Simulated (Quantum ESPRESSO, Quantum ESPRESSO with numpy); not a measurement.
# KF (Carobbiite): band edges, effective masses and transport, part 4 of 4

How do electrons and holes move in KF (Carobbiite)? Find the band edges, their curvature and the transport coefficients against doping.

Quantum ESPRESSO 7.5; DFT PBEsol, scalar-relativistic, plane waves, PseudoDojo norm-conserving pseudopotentials.

So far, gap on the ground-state mesh (eV): step 2 (a first look on a coarse mesh) 6.06.

## Step 6: Transport from the interpolated bands

Boltzmann transport with one relaxation time: doping only moves the chemical potential, and τ drops out of the Seebeck and Hall coefficients.

This step: DFT PBEsol, scalar-relativistic, plane waves, PseudoDojo norm-conserving pseudopotentials (Quantum ESPRESSO with numpy post-processing).

Numbers from this step:

| Property | Result |
| --- | --- |
| hole density-of-states mass at 300 K | 19.9 m_e, all valleys |
| electron density-of-states mass at 300 K | 0.548 m_e, all valleys; rough where light |
| gap used | 6.062 eV |

Rigid bands, constant relaxation time; rows that the mesh does not resolve are left out; x, y and z agree. Transport, by row, the first 40 of 48 rows:

| T (K) | doping (cm^-3, + holes) | mu - E_VBM (eV) | S x (uV/K) | sigma/tau x (1/(Ω m s)) | kappa_e/tau x (W/(m K s)) | S² sigma/tau x (W/(m K² s)) | R_H, B along z (cm³/C) | Lorenz number (1e-8 V²/K²) | conductivity mass (m_e) | minority/majority carriers | mean S with tau ~ 1/DOS (uV/K) |
| --- | --- | --- | --- | --- | --- | --- | --- | --- | --- | --- | --- |
| 300 | -1.00e21 | 6.68 | -17.1 | 4.41e19 | 3.21e14 | 1.30e10 | -0.00624 | 2.43 | 0.639 | 1.30e-112 | -8.6 |
| 300 | -3.00e20 | 6.35 | -37.2 | 1.44e19 | 1.03e14 | 1.99e10 | -0.0208 | 2.38 | 0.587 | 1.60e-106 | -21.8 |
| 300 | -1.00e20 | 6.2 | -74.2 | 4.98e18 | 3.35e13 | 2.74e10 | -0.0624 | 2.24 | 0.566 | 1.50e-103 | -48.6 |
| 300 | -3.00e19 | 6.116 | -142 | 1.52e18 | 9.31e12 | 3.06e10 | -0.208 | 2.04 | 0.556 | 1.30e-101 | -106 |
| 300 | -1.00e19 | 6.071 | -223.1 | 5.10e17 | 2.95e12 | 2.54e10 | -0.625 | 1.93 | 0.553 | 2.30e-100 | -181.5 |
| 300 | -3.00e18 | 6.033 | -321.6 | 1.53e17 | 8.64e11 | 1.59e10 | -2.08 | 1.88 | 0.551 | 3.30e-99 | -277.2 |
| 300 | -1.00e18 | 6.003 | -414.7 | 5.12e16 | 2.86e11 | 8.80e9 | -6.25 | 1.86 | 0.551 | 3.10e-98 | -369.4 |
| 300 | -1.00e17 | 5.943 | -612.4 | 5.12e15 | 2.85e10 | 1.92e9 | -62.4 | 1.85 | 0.55 | 3.20e-96 | -566.7 |
| 300 | 1.00e17 | 0.2588 | 1096 | 5.42e14 | 2.78e9 | 6.50e8 | 38.3 | 1.71 | 5.2 | 3.30e-96 | 1014 |
| 300 | 1.00e18 | 0.1992 | 897.4 | 5.42e15 | 2.78e10 | 4.36e9 | 3.83 | 1.71 | 5.2 | 3.30e-98 | 816.1 |
| 300 | 3.00e18 | 0.1708 | 802.7 | 1.62e16 | 8.33e10 | 1.05e10 | 1.28 | 1.71 | 5.2 | 3.60e-99 | 721.5 |
| 300 | 1.00e19 | 0.1397 | 699 | 5.42e16 | 2.78e11 | 2.65e10 | 0.383 | 1.71 | 5.2 | 3.30e-100 | 617.8 |
| 300 | 3.00e19 | 0.1112 | 604.4 | 1.62e17 | 8.32e11 | 5.93e10 | 0.128 | 1.71 | 5.2 | 3.60e-101 | 523.3 |
| 300 | 1.00e20 | 0.0799 | 501.1 | 5.41e17 | 2.77e12 | 1.36e11 | 0.0383 | 1.71 | 5.21 | 3.20e-102 | 420.2 |
| 300 | 3.00e20 | 0.0509 | 407.4 | 1.62e18 | 8.26e12 | 2.68e11 | 0.0127 | 1.7 | 5.23 | 3.50e-103 | 327.4 |
| 300 | 1.00e21 | 0.0177 | 307 | 5.34e18 | 2.70e13 | 5.03e11 | 0.0038 | 1.68 | 5.28 | 2.90e-104 | 230 |
| 600 | -1.00e21 | 6.676 | -34.4 | 4.39e19 | 6.28e14 | 5.20e10 | -0.00624 | 2.38 | 0.642 | 6.70e-56 | -17.9 |
| 600 | -3.00e20 | 6.343 | -72.5 | 1.43e19 | 1.92e14 | 7.51e10 | -0.0208 | 2.24 | 0.591 | 1.40e-52 | -45.2 |
| 600 | -1.00e20 | 6.185 | -132.4 | 4.93e18 | 6.07e13 | 8.63e10 | -0.0624 | 2.06 | 0.572 | 9.00e-51 | -94.9 |
| 600 | -3.00e19 | 6.082 | -219.8 | 1.50e18 | 1.73e13 | 7.23e10 | -0.208 | 1.93 | 0.565 | 2.20e-49 | -175.8 |
| 600 | -1.00e19 | 6.013 | -309.2 | 5.01e17 | 5.64e12 | 4.79e10 | -0.625 | 1.88 | 0.562 | 2.50e-48 | -262.7 |
| 600 | -3.00e18 | 5.947 | -411 | 1.51e17 | 1.68e12 | 2.54e10 | -2.08 | 1.86 | 0.561 | 3.00e-47 | -363.5 |
| 600 | -1.00e18 | 5.889 | -505.1 | 5.02e16 | 5.58e11 | 1.28e10 | -6.25 | 1.85 | 0.561 | 2.80e-46 | -457.3 |
| 600 | -1.00e17 | 5.769 | -703.3 | 5.02e15 | 5.57e10 | 2.48e9 | -62.5 | 1.85 | 0.561 | 2.80e-44 | -655.4 |
| 600 | 1.00e17 | 0.5841 | 1165 | 4.21e14 | 2.52e9 | 5.71e8 | 41.4 | 0.997 | 6.7 | 2.80e-44 | - |
| 600 | 1.00e18 | 0.465 | 966.7 | 4.21e15 | 2.52e10 | 3.93e9 | 4.14 | 0.997 | 6.7 | 2.80e-46 | 923.8 |
| 600 | 3.00e18 | 0.4082 | 872 | 1.26e16 | 7.55e10 | 9.60e9 | 1.38 | 0.997 | 6.7 | 3.10e-47 | 829.1 |
| 600 | 1.00e19 | 0.346 | 768.3 | 4.21e16 | 2.52e11 | 2.48e10 | 0.414 | 0.997 | 6.7 | 2.80e-48 | 725.4 |
| 600 | 3.00e19 | 0.2891 | 673.6 | 1.26e17 | 7.55e11 | 5.73e10 | 0.138 | 0.997 | 6.7 | 3.10e-49 | 630.8 |
| 600 | 1.00e20 | 0.2267 | 569.9 | 4.20e17 | 2.52e12 | 1.37e11 | 0.0414 | 0.998 | 6.7 | 2.80e-50 | 527.2 |
| 600 | 3.00e20 | 0.1696 | 475.3 | 1.26e18 | 7.53e12 | 2.84e11 | 0.0138 | 0.998 | 6.72 | 3.10e-51 | 433 |
| 600 | 1.00e21 | 0.1061 | 371.8 | 4.17e18 | 2.49e13 | 5.76e11 | 0.00414 | 0.998 | 6.76 | 2.70e-52 | 330.8 |
| 900 | -1.00e21 | 6.67 | -51.3 | 4.37e19 | 9.12e14 | 1.15e11 | -0.00624 | 2.32 | 0.645 | 7.00e-37 | -27.8 |
| 900 | -3.00e20 | 6.33 | -103.7 | 1.42e19 | 2.71e14 | 1.52e11 | -0.0208 | 2.13 | 0.597 | 1.90e-34 | -68.7 |
| 900 | -1.00e20 | 6.158 | -175.5 | 4.86e18 | 8.61e13 | 1.50e11 | -0.0625 | 1.97 | 0.58 | 5.10e-33 | -132.4 |
| 900 | -3.00e19 | 6.031 | -269.6 | 1.47e18 | 2.50e13 | 1.07e11 | -0.208 | 1.88 | 0.574 | 8.70e-32 | -222.3 |
| 900 | -1.00e19 | 5.936 | -361.3 | 4.93e17 | 8.23e12 | 6.43e10 | -0.625 | 1.86 | 0.572 | 8.90e-31 | -312.5 |
| 900 | -3.00e18 | 5.84 | -464 | 1.48e17 | 2.46e12 | 3.19e10 | -2.08 | 1.85 | 0.571 | 1.00e-29 | -414.7 |
| 900 | -1.00e18 | 5.753 | -558.3 | 4.94e16 | 8.18e11 | 1.54e10 | -6.25 | 1.84 | 0.571 | 9.40e-29 | -508.9 |
| 900 | -1.00e17 | 5.574 | -756.6 | 4.94e15 | 8.18e10 | 2.83e9 | -62.5 | 1.84 | 0.571 | 9.50e-27 | -707.1 |

Mean of the diagonal. The Seebeck coefficient by p-type doping:

| p-type doping (cm^-3) | 300 K (μV/K) | 600 K (μV/K) | 900 K (μV/K) |
| --- | --- | --- | --- |
| 1.0e17 | 1096 | 1165 | 1190 |
| 1.0e18 | 897 | 967 | 992 |
| 3.0e18 | 803 | 872 | 897 |
| 1.0e19 | 699 | 768 | 794 |
| 3.0e19 | 604 | 674 | 699 |
| 1.0e20 | 501 | 570 | 595 |
| 3.0e20 | 407 | 475 | 500 |
| 1.0e21 | 307 | 372 | 397 |

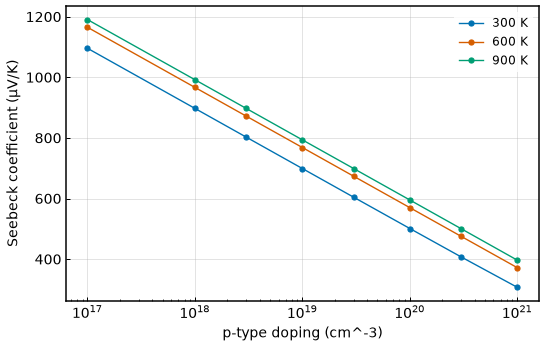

Seebeck coefficient, plotted against p-type doping.

The density of states has structure finer than the step of the table below, so its rows give means over 1 eV, whole bins alone (the curve runs from -1.5 to 7.54 eV). Peaks (eV: height): -0.5: 6.40, -0.2: 16.5.

The density of states by energy, zero at the valence-band maximum; means over each step:

| energy (eV) | density of states (states/eV/cell) |
| --- | --- |
| -1 | 1.01 |
| 0 | 4.99 |
| 1 | 0 |
| 2 | 0 |
| 3 | 0 |
| 4 | 0 |
| 5 | 0 |
| 6 | 0.0218 |
| 7 | 0.139 |

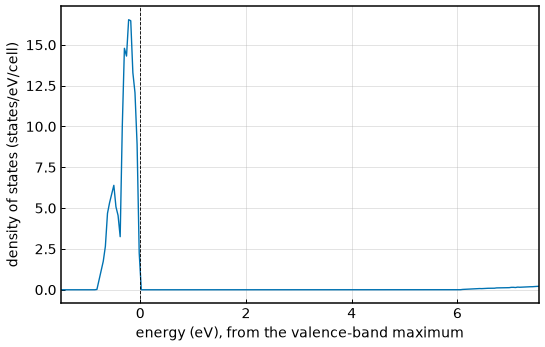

Density of states against energy.

Settings: bands on 22×22×22 points, 2036 star functions (5 a point), sums on 120×120×120; no shift of the gap.

The thermal density-of-states mass of electrons, 0.55 mₑ, agrees with 0.54 mₑ from the curvature and the valley count.

## Step 7: Summary of results

```
gap                                                      : 6.062 eV, direct
valence-band maximum                                     : Γ
conduction-band minimum                                  : Γ
electron masses (mₑ)                                     : 0.541, 0.541, 0.541
hole masses along [100], from the top branch down (mₑ)   : 15.3, 15.3, 1.04
hole masses along [111], from the top branch down (mₑ)   : 4.34, 4.34, 1.57
Seebeck coefficient at 300 K, n-type 1e19 cm⁻³ (x, y, z) : -223, -223, -223 µV/K
Seebeck coefficient at 300 K, p-type 1e19 cm⁻³ (x, y, z) : 699, 699, 699 µV/K
```

What this shows: KF (Carobbiite) has a direct gap of 6.06 eV at this level, from Γ to Γ, with conductivity masses of 0.54 mₑ (from the curvature) for electrons and 5.2 mₑ (thermal average) for holes. The conduction valley is nearly isotropic. The valence top is 3-fold degenerate, so holes have several branches whose masses depend on direction. At 1e20 cm⁻³ and 300 K the power factor over τ is larger for holes, by a factor of 5.0; equal relaxation times are assumed, which favours heavy bands. Between 1e17 and 1e18 cm⁻³ the Seebeck coefficient of holes falls by 198 µV/K, the (k/e) ln 10 = 198 µV/K a decade of a non-degenerate gas. Holes this heavy tend to trap themselves as small polarons, for which band transport fails. Holes in wide-gap halides tend to trap themselves and hop, and such crystals are hard to dope, so the p-type rows are formal. Semilocal functionals usually give gaps that are too small, and light masses that are too light along with them. Without spin–orbit coupling the valence top is threefold; the coupling would split off one band and change the heavy-hole masses.

Wall times in the study that this comes from, which may hold more runs than are used here (Quantum ESPRESSO's pw.x, PBEsol, KF, 2 atoms, cutoff 84 Ry), all on 8 MPI ranks of Intel Xeon Platinum 8259CL at 2.50GHz (Skylake/Cascade Lake), shared host:

| run | k-mesh | dense mesh | wall time |
| --- | --- | --- | --- |
| SCF | 6×6×6 | – | 3.2 s |
| SCF | 8×8×8 | – | 5.8 s |
| states at fixed density | 22×22×22 | 22×22×22 | 35 s |
| bands at fixed density | – | – | 31 s |

Each time is that of one step. Some steps read the files of earlier runs, which need not all be listed here.

[Launcher and loader lines and one remark on files are left out of these logs.]

[Logs are printed without paths, hosts, clocks, repeated set-up lines and the standing remarks that a program may print on its own settings, such as how far it seeks lower states.]

[Hosts, paths, dates, database ids (printed as entryN), source tags and the programs' standing remarks are cut or masked in the printed files.]
